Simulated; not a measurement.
**I_F in MgF2 (P4_2/mnm): charge-transition levels and formation energies**

Wanted: the transition levels of a substitutional impurity in MgF2 (P4_2/mnm), from a cell of 72 host atoms with 1 F taken out and 1 I put in.

Calculated with an electronic-structure code; place-levels on PBEsol runs: charge-transition levels and formation energies with image-charge correction and potential alignment at the atomic sites; PAW set soft_1.

### 1. The starting structure

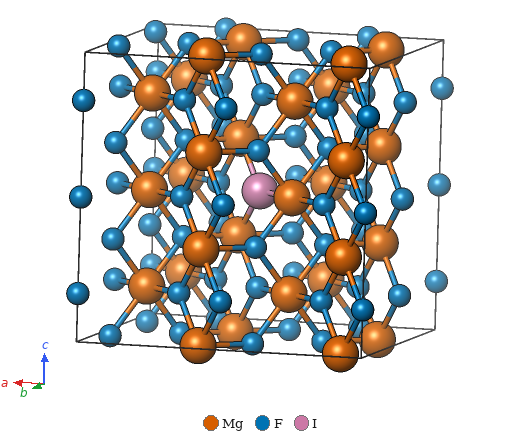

The cell as given, from a free direction (magnesium orange, fluorine blue, iodine pink). Bonds to atoms that aren't drawn are left out. Some periodic images of atoms are drawn too.

The cell holds 72 atoms: 24 Mg, 47 F and 1 I. Cell: a = 9.279 Å, b = 9.279 Å, c = 9.191 Å, α = 90.0°, β = 90.0°, γ = 90.0°. It derives from MgF2 (space group P4_2/mnm). Nearest the centre at fractional (0.402, 0.598, 0.500): I28 at 0.00 Å, Mg25 at 1.99 Å, Mg62 at 2.00 Å, Mg68 at 2.00 Å, F48 at 2.58 Å, F29 at 2.82 Å, F15 at 2.82 Å, F35 at 2.82 Å.

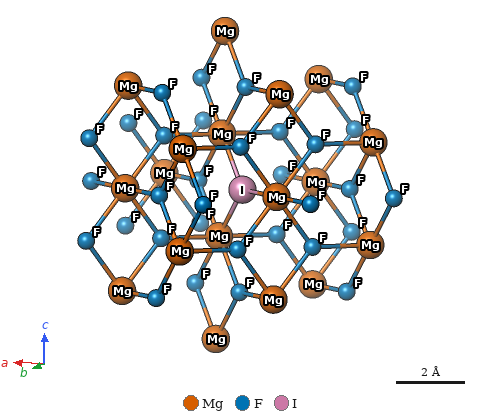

The atoms within 5 Å of the centre.

The host's dielectric constants go in as inputs: (2.03, 2.03, 2.06) for the electrons alone, (5.73, 5.73, 4.84) with the ions, from a response run on this crystal (DFPT, PBEsol) at that run's own cell.

The cell's shortest repeat is 9.2 Å.

### 2. The runs of each charge state

Levels follow from differences of total energies between charge states, each relaxed by itself.

Random displacements of about 0.05 Å break the site symmetry at the start, so that the relaxation can reach a distorted minimum if there is one. Forces are taken at one point at (¼, ¼, ¼). The cell holds 1 electron more than the neutral one, with a uniform background that keeps it neutral on the whole. The electron count is odd, so at least one spin is unpaired; this run locks the moment at 1 μB.

The sampling was tested on the host first: at the k-points planned (1x1x1 shifted 0.25 0.25 0.25) its energy lies 0.000 eV an atom from the dense-mesh value, under the bound of 0.02 eV set for this test; that bounds the host's error, not the defect's.

One state's input; the others differ in charge, spin, start and seed, and in occupations where the table says so.

qm1_M1.relax/input.yaml reads:

```yaml
crystal:
  lattice:
    - [9.27873723, 0.0, 0.0]
    - [0.0, 9.27873723, 0.0]
    - [0.0, 0.0, 9.19092355]
  atoms:
    - { symbol: Mg, position: [0.25, 0.25, 0.16666667] }
    - { symbol: Mg, position: [0.0, 0.0, 0.0] }
[... 4 atom lines left out ...]
    - { symbol: Mg, position: [0.25, 0.25, 0.5] }
[... 1 atom line left out ...]
    - { symbol: F, position: [0.34826869, 0.34826869, 0.33333333] }
[... 2 atom lines left out ...]
    - { symbol: F, position: [0.09826869, 0.40173131, 0.5] }
[... 2 atom lines left out ...]
    - { symbol: F, position: [0.34826869, 0.34826869, 0.66666667] }
[... 3 atom lines left out ...]
    - { symbol: Mg, position: [0.25, 0.75, 0.16666667] }
[... 2 atom lines left out ...]
    - { symbol: F, position: [0.40173131, 0.59826869, 0.16666667] }
[... 2 atom lines left out ...]
    - { symbol: Mg, position: [0.25, 0.75, 0.5] }
[... 1 atom line left out ...]
    - { symbol: F, position: [0.34826869, 0.84826869, 0.33333333] }
    - { symbol: I, position: [0.40173131, 0.59826869, 0.5] }
    - { symbol: F, position: [0.15173131, 0.65173131, 0.33333333] }
[... 3 atom lines left out ...]
    - { symbol: F, position: [0.34826869, 0.84826869, 0.66666667] }
    - { symbol: F, position: [0.40173131, 0.59826869, 0.83333333] }
    - { symbol: F, position: [0.15173131, 0.65173131, 0.66666667] }
[... 12 atom lines left out ...]
    - { symbol: F, position: [0.59826869, 0.40173131, 0.5] }
[... 12 atom lines left out ...]
    - { symbol: Mg, position: [0.75, 0.75, 0.5] }
    - { symbol: Mg, position: [0.5, 0.5, 0.33333333] }
[... 2 atom lines left out ...]
    - { symbol: F, position: [0.65173131, 0.65173131, 0.33333333] }
    - { symbol: F, position: [0.59826869, 0.90173131, 0.5] }
[... 1 atom line left out ...]
    - { symbol: Mg, position: [0.5, 0.5, 0.66666667] }
[... 2 atom lines left out ...]
    - { symbol: F, position: [0.65173131, 0.65173131, 0.66666667] }
    - { symbol: F, position: [0.59826869, 0.90173131, 0.83333333] }
  host:
    repeats: [2, 2, 3]
    atoms:
      - { symbol: Mg, position: [0.5, 0.5, 0.5] }
      - { symbol: Mg, position: [0.0, 0.0, 0.0] }
      - { symbol: F, position: [0.69653738, 0.69653738, 0.0] }
      - { symbol: F, position: [0.80346262, 0.19653738, 0.5] }
      - { symbol: F, position: [0.30346262, 0.30346262, 0.0] }
      - { symbol: F, position: [0.19653738, 0.80346262, 0.5] }
total_charge: -1
basis:
  ecutwfc: 420
  xc_grid: 2
hamiltonian:
  xc: pbesol
  pseudopotentials: { kind: paw, paw: { folder: soft_1 }, xc_functional: pbe }
kpoints:
  mp_grid: { grid: [1, 1, 1], shift: [0.25, 0.25, 0.25] }
magnetization:
  spin_polarized: true
  initial_magnetization: 1
  spin_locking: { lock_magnetization: hard }
scf:
  occupations: { method: fixed }
  max_iter: 100
output:
  forces: true
  charged_corrections:
    epsilon: [2.03, 2.03, 2.06]
    static_epsilon: [5.73, 5.73, 4.84]
    defect_position: [0.401731, 0.598269, 0.5]
relax:
  f_tol: 0.02
  max_steps: 80
  random_displacement: { amplitude: 0.05, seed: 9943 }
checkpoint:
  write: "../qm1_M1.relax.run"
  compress: false
  write_wavefunctions: true
  write_every: 100000
```

Run with:

```bash
$ dft run input.yaml --threads 4 --pin off --max-ram 7536MiB --backend cpu --events-out ev --progress --plain --runs-dir out
```

The relaxed structure is kept and the sampling changed to a 2×2×2 shifted mesh.

The run of this state that the levels use, under PBEsol:

qm1_M1.point/input.yaml reads:

```yaml
crystal:
  checkpoint: "../qm1_M1.relax.run"
  host: checkpoint
total_charge: -1
basis:
  ecutwfc: 420
  xc_grid: 2
hamiltonian:
  xc: pbesol
  pseudopotentials: { kind: paw, paw: { folder: soft_1 }, xc_functional: pbe }
kpoints:
  mp_grid: { grid: [2, 2, 2], shift: [0.5, 0.5, 0.5] }
magnetization:
  spin_polarized: true
  initial_magnetization: 1
  spin_locking: { lock_magnetization: hard }
scf:
  occupations: { method: fermi_dirac, width: 0.01 }
  max_iter: 100
output:
  forces: true
  eigenvalues: true
  charged_corrections:
    epsilon: [2.03, 2.03, 2.06]
    static_epsilon: [5.73, 5.73, 4.84]
    defect_position: [0.401731, 0.598269, 0.5]
  eigenstates: { localisation: true }
  populations: true
  efg: {}
  band_densities: [{ bands: [v1, v1] }, { bands: [c1, c1] }]
  write_density: true
  write_potential: true
  volumetric_format: npy
checkpoint:
  read: "../qm1_M1.relax.run"
  write: "../qm1_M1.point.run"
  compress: false
  write_wavefunctions: false
  write_every: 100000
```

Relaxations under PBEsol at one point at (¼, ¼, ¼); times on 4 threads of Arm Neoverse V2, shared host:

| charge | moment (μB) | occupations | outcome | steps | largest displacement against the far atoms (Å) | time |
| --- | --- | --- | --- | --- | --- | --- |
| −1 | 1 | fixed | converged | 9 | 0.58 | 3.1 min |
| 0 | 0 | fixed | converged | 7 | 0.59 | 85 s |
| +1 | 1 | fixed | converged | 16 | 0.60 | 5.8 min |

Single points under PBEsol at a 2×2×2 shifted mesh; times on 4 threads of Arm Neoverse V2, shared host:

| charge | moment (μB) | occupations | outcome | time |
| --- | --- | --- | --- | --- |
| −1 | 1 | fermi-dirac | converged | 3.1 min |
| 0 | 0 | fermi-dirac | converged | 70 s |
| +1 | 1 | fermi-dirac | converged | 2.7 min |

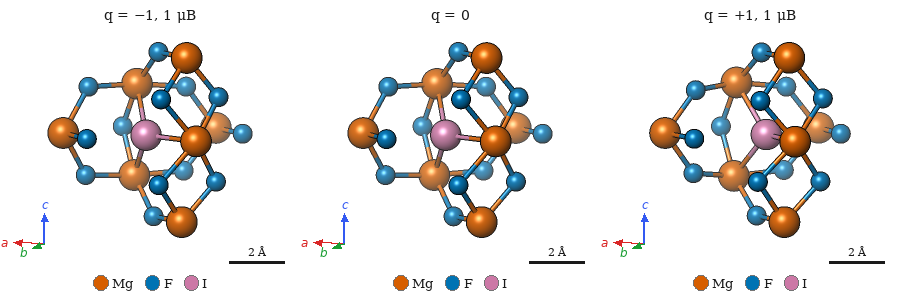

The structures near the centre after relaxation with PBEsol, by charge.

Distances (Å) from I28 to the nearest atoms after relaxation with PBEsol:

| charge | moment (μB) | 1. | 2. | 3. | 4. | 5. | 6. |
| --- | --- | --- | --- | --- | --- | --- | --- |
| −1 | 1 | Mg 2.47 | Mg 2.55 | Mg 2.55 | F 2.86 | F 2.86 | F 2.86 |
| 0 | 0 | Mg 2.46 | Mg 2.55 | Mg 2.55 | F 2.85 | F 2.85 | F 2.86 |
| +1 | 1 | Mg 2.47 | Mg 2.56 | Mg 2.56 | F 2.86 | F 2.86 | F 2.87 |

### 3. Placing the levels, PBEsol

A charged cell interacts with its images and the background, and its potential has another zero than the host's. place-levels removes the first by a point-charge model, screened by the static dielectric constant since the ions have relaxed around the charge, and the second by comparing potentials at atoms far from the defect.

The host is a run of the defect-free crystal in the same cutoffs, grids and k-points, so that basis and sampling errors cancel in part in the differences. Its band edges come from a run of the primitive cell that searches the zone for them. The host is run in a cell of 18 atoms on a matching mesh. Chemical potentials are energies per atom of F (F2 molecule) and I (solid I2 (Cmce)), run with the same functional and cutoff.

levels.point.yaml reads:

```yaml
host:
  run: host.point.run
  levels_from: { run: edges.point.run }
states: [qm1_M1.point.run, q0.point.run, qp1_M1.point.run]
geometry_from:
  qm1_M1.point.run: qm1_M1.relax.run
  q0.point.run: q0.relax.run
  qp1_M1.point.run: qp1_M1.relax.run
  host.point.run: host.relax.run
chemical_potentials:
  F:
    energy: -797.650638
    dataset: "<sha256 of the dataset>"
  I:
    energy: -7432.38568
    dataset: "<sha256 of the dataset>"
epsilon: [2.03, 2.03, 2.06]
static_epsilon: [5.73, 5.73, 4.84]
vertical:
  - { from: qm1_M1.point.run, to: qm1_M1.point_neutral.run }
  - { from: qp1_M1.point.run, to: qp1_M1.point_neutral.run }
```

Run with:

```bash
$ dft place-levels levels.point.yaml -- --threads 4 --pin off --max-ram 7536MiB
```

Numbers of over 12 decimals in the logs are rounded to 6 here.

What it wrote:

```text
[... repeated set-up lines and file paths are left out, and long positions are rounded to six places ...]
(+1/0) 1.810 eV above the valence edge, 5.078 eV under the conduction edge
(0/-1) 6.935 eV above the valence edge (+7.794 eV without the band-filling correction), in the conduction band
formation energy of charge +1: +5.859 eV with the Fermi level at the valence edge
formation energy of charge 0: +7.668 eV with the Fermi level at the valence edge
formation energy of charge -1: +14.603 eV with the Fermi level at the valence edge
vertical -1 to 0: no energy, since no alignment is typed
  the change from vertical[0].from (qm1_M1.point.run) to vertical[0].to (qm1_M1.point_neutral.run): by its potential at epsilon [2.03, 2.03, 2.06] it stands at 0.865 0.180 0.490, with an rms radius of about 6.7 Å (3.7 3.5 4.4 Å across the planes of the cell's [...]
vertical +1 to 0: no energy, since no alignment is typed
  the change from vertical[1].from (qp1_M1.point.run) to vertical[1].to (qp1_M1.point_neutral.run): by its potential at epsilon [2.03, 2.03, 2.06] it stands at 0.372 0.587 0.500, with an rms radius of about 1.8 Å (1.1 1.2 0.8 Å across the planes of the cell's [...]
  edges by pbesol of host.levels_from (edges.point.run), its mesh sampled to repeats of 27.57 Å (the valence edge +0.099 eV and the conduction edge -0.585 eV from those of the host's own run), gap 6.887 eV; the host is sampled to repeats of 26.12 Å
  the defect's cells are sampled to repeats of 26.12 Å, like sampling
  charge +1: -91061.8536 eV with its correction of +0.849 eV, at epsilon [5.73, 5.73, 4.84], aligned at sites: +0.4418 eV, mean over 39 atomic sites at or beyond 4.60 Å from the defect at [0.4017, 0.5983, 0.5000], with +0.000000 for the charge's moments and [...]
  charge 0: +0.000 eV for its dipole among its images, +0.000 omitted
  charge -1: -91047.8404 eV with its correction of -0.209 eV, at epsilon [5.73, 5.73, 4.84], aligned at sites: +0.6160 eV, mean over 39 atomic sites at or beyond 4.60 Å from the defect at [0.4017, 0.5983, 0.5000], with +0.000000 for the charge's moments and [...]
  of states[2] (qp1_M1.point.run): its displacements don't fall off away from the defect: farther atoms stand 0.096 Å off the host's places. [...]
  of states[1] (q0.point.run): its displacements don't fall off away from the defect: farther atoms stand 0.08 Å off the host's places. [...]
  of states[0] (qm1_M1.point.run): it parts from the run at its places by a charge that spreads by about 4.4 Å along one vector (1.6 Å or more is wide), by its potential at epsilon [2.03, 2.03, 2.06], taken for that of held ions (one typed too small widens [...]
  of vertical[0].from (qm1_M1.point.run): its displacements don't fall off away from the defect: farther atoms stand 0.082 Å off the host's places. [...]
  of vertical[0].to (qm1_M1.point_neutral.run): its displacements don't fall off away from the defect: farther atoms stand 0.082 Å off the host's places. [...]
  of vertical[1].from (qp1_M1.point.run): its displacements don't fall off away from the defect: farther atoms stand 0.096 Å off the host's places. [...]
  of vertical[1].to (qp1_M1.point_neutral.run): its displacements don't fall off away from the defect: farther atoms stand 0.096 Å off the host's places. [...]
```

Run time: 0.31 s. Hardware: 4 threads of Arm Neoverse V2, shared host.

Levels between the charges placed, in eV above the valence top:

|  | gap (eV) | (+1/0) | (0/−1) |
| --- | --- | --- | --- |
| PBEsol | 6.89 | 1.81 | 6.93 |

Corrections by state:

| charge | moment (μB) | image terms and alignment (eV) | band filling (eV) | ε used | over the lowest of its charge, as the program ranks them, band filling apart (eV) |
| --- | --- | --- | --- | --- | --- |
| +1 | 1.0 | 0.849 | - | principal values (4.84, 5.73, 5.73) | 0.000 |
| 0 | 0.0 | 0.000 | - | - | 0.000 |
| −1 | 1.0 | -0.209 | -0.859 | principal values (4.84, 5.73, 5.73) | 0.000 |

The charged structures listed were also run neutral, and place-levels reads from each pair, by the potential or the spins, how wide the charge is by which they differ; that can be the carrier of either run.

| charge | rms radius (Å) | spread where it is widest against the cell (Å) | wide from (Å) | reading |
| --- | --- | --- | --- | --- |
| +1 | 1.8 | 1.23 | 1.61 | narrow |
| −1 | 6.7 | 4.38 | 1.59 | wide |

The neutral runs of these pairs need not share the spin of the lowest neutral state, and very wide values only mean spread over the cell.

From the program's caveats on the states, each cut to its opening words:

- charge +1 (1 μB): its displacements don't fall off away from the defect: farther atoms stand 0.096 Å off the host's places
- charge +1 (1 μB): flagged: stability check not made
- charge 0: its displacements don't fall off away from the defect: farther atoms stand 0.08 Å off the host's places
- charge −1 (1 μB): it parts from the run at its places by a charge that spreads by about 4.4 Å along one vector (1.6 Å or more is wide), by its potential at epsilon [2.03, 2.03, [...]
- charge −1 (1 μB): a band-filling correction moves a carrier to the host's band edge, which changes its energy by -0.859 eV
- charge −1 (1 μB): its displacements don't fall off away from the defect: farther atoms stand 0.082 Å off the host's places

The host's formation energy from the elements is -3.531 eV per atom; it sets how far the chemical potentials can move.

Limit set by the element alone; other compounds of these elements are not counted. Chemical potentials from the elements' reference states: F 0.00 eV, Mg -10.59 eV, I 0.00 eV. Formation energies (F-rich), with the Fermi level at the valence top and at the conduction bottom (gap 6.89 eV):

| charge | at valence top (eV) | at conduction bottom (eV) | correction included (eV) |
| --- | --- | --- | --- |
| +1 | 5.86 | 12.75 | 0.85 |
| 0 | 7.67 | 7.67 | 0.00 |
| −1 | 14.60 | 7.72 | -1.07 |

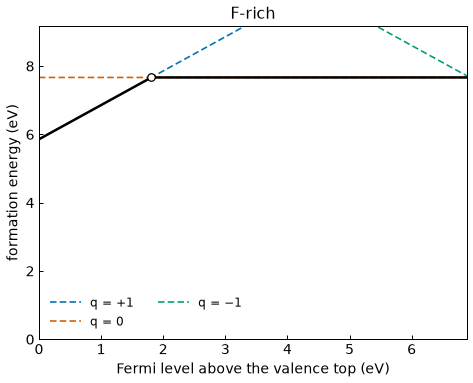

Formation energy against Fermi level; the thick line follows the lowest charge state and circles mark the transition levels.

Limit set by the element alone; other compounds of these elements are not counted. Chemical potentials from the elements' reference states: Mg 0.00 eV, F -5.30 eV, I 0.00 eV. Formation energies (Mg-rich), with the Fermi level at the valence top and at the conduction bottom (gap 6.89 eV):

| charge | at valence top (eV) | at conduction bottom (eV) | correction included (eV) |
| --- | --- | --- | --- |
| +1 | 0.56 | 7.45 | 0.85 |
| 0 | 2.37 | 2.37 | 0.00 |
| −1 | 9.31 | 2.42 | -1.07 |

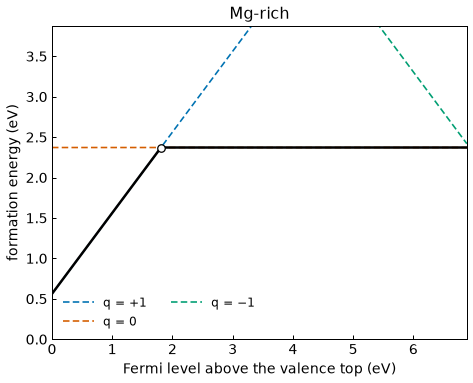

Formation energy against Fermi level; the thick line follows the lowest charge state and circles mark the transition levels.

Charge transition levels, in eV, zero at the valence-band top of the host:

|  | conduction bottom | valence top |
| --- | --- | --- |
| I_F | 6.89 | 0.00 |

|  | level | energy (eV) |
| --- | --- | --- |
| I_F | (+1/0) | 1.81 |
| I_F | (0/−1) | 6.93 |

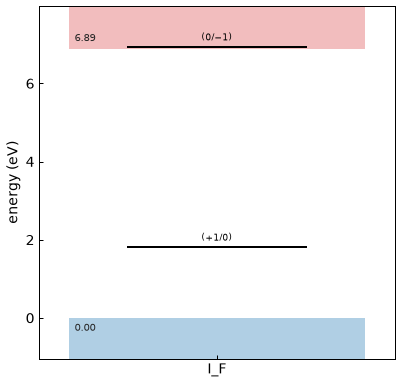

Charge transition levels. Shaded: valence and conduction bands.

### 4. Effect of the sampling

The relaxations' own energies give the levels at their sampling, for comparison.

levels.relax_mesh.yaml reads:

```yaml
host:
  run: host.relax.run
  levels_from: { run: edges.relax.run }
states: [qm1_M1.relax.run, q0.relax.run, qp1_M1.relax.run]
chemical_potentials:
  F:
    energy: -797.650638
    dataset: "<sha256 of the dataset>"
  I:
    energy: -7432.38568
    dataset: "<sha256 of the dataset>"
```

Run with:

```bash
$ dft place-levels levels.relax_mesh.yaml -- --threads 4 --pin off --max-ram 7536MiB
```

What it wrote:

```text
(+1/0) 1.808 eV above the valence edge, 5.079 eV under the conduction edge
[...]
formation energy of charge +1: +5.860 eV with the Fermi level at the valence edge
formation energy of charge 0: +7.668 eV with the Fermi level at the valence edge
formation energy of charge -1: +14.602 eV with the Fermi level at the valence edge
  edges by pbesol of host.levels_from (edges.relax.run), its mesh sampled to repeats of 27.57 Å (the valence edge +0.099 eV and the conduction edge -0.585 eV from those of the host's own run), gap 6.887 eV; the host is sampled to repeats of 13.06 Å
[... the lines on each state left out ...]
```

Elapsed: 0.11 s, on 4 threads.

Levels between neighbouring charges, in eV above the valence top:

|  | gap (eV) | (+1/0) | (0/−1) |
| --- | --- | --- | --- |
| one point at (¼, ¼, ¼) | 6.89 | 1.81 | 6.93 |
| a 2×2×2 shifted mesh | 6.89 | 1.81 | 6.93 |

Going from one point at (¼, ¼, ¼) to a 2×2×2 shifted mesh moves the levels that carry no band-filling term by up to 0.00 eV and formation energies against the elements by up to 0.00 eV; band-filling terms, which differ between samplings, are in these energies.

### 5. Outcome

| Quantity | Value |
| --- | --- |
| gap of the host | 6.89 eV (PBEsol) |
| level (plus 1/0) | 1.81 eV above the valence top |
| level (0/minus 1) | 6.93 eV above the valence top, past the conduction bottom (7.79 eV above the valence top without the band-filling term) |
| lowest of the charges placed, just above the valence top (0.02 eV) | +1 |
| lowest of the charges placed, just below the conduction bottom (0.02 eV) | 0 |
| lowest formation energy at mid-gap of the charges run, F-rich | 7.67 eV |
| lowest formation energy at mid-gap of the charges run, Mg-rich | 2.37 eV |

Of the charges placed (−1, 0 and +1), the lowest changes at 1.81 eV (+1/0) above the valence top, in a gap of 6.89 eV. Charges above +1 were not placed, so these runs say nothing of levels that involve them. States placed: +1 at 1 μB; 0 at 0 μB; −1 at 1 μB. Other spin states or structures, where not listed, weren't placed. The program finds carriers beyond a band edge of the host and adds a band-filling term at charge −1 (-0.86 eV); steps to such a charge show no bound level, and a defect level inside a band would be read the same way. I is taken at its element; compounds, which aren't counted here, bound the chemical potentials and would shift these formation energies. Going from one point at (¼, ¼, ¼) to a 2×2×2 shifted mesh moves the levels that carry no band-filling term by up to 0.00 eV and formation energies against the elements by up to 0.00 eV; band-filling terms, which differ between samplings, are in these energies. Keep in mind: PBEsol makes the gap too small and tends to spread out bound carriers; where a gas molecule sets a chemical potential or the host's formation energy, its binding is uncorrected; spin–orbit coupling, which can matter with heavy atoms, is left out.

[Logs are printed without paths, hosts, clocks, repeated set-up lines and the standing remarks that a program may print on its own settings, such as how far it seeks lower states.]

[Hosts, paths, dates, database ids (printed as entryN), source tags and the programs' standing remarks are cut or masked in the printed files.]

[Where a table of states has a column of steps, it counts the stored structures, which are thinned; the runs took as many ionic steps or more.]

[A defect's name tells the site on which it was built; relaxed atoms can leave that site.]

[For some hosts the program warned that the k-mesh of the response run may be too coarse for force constants and the static dielectric constant; such warnings are not shown here.]
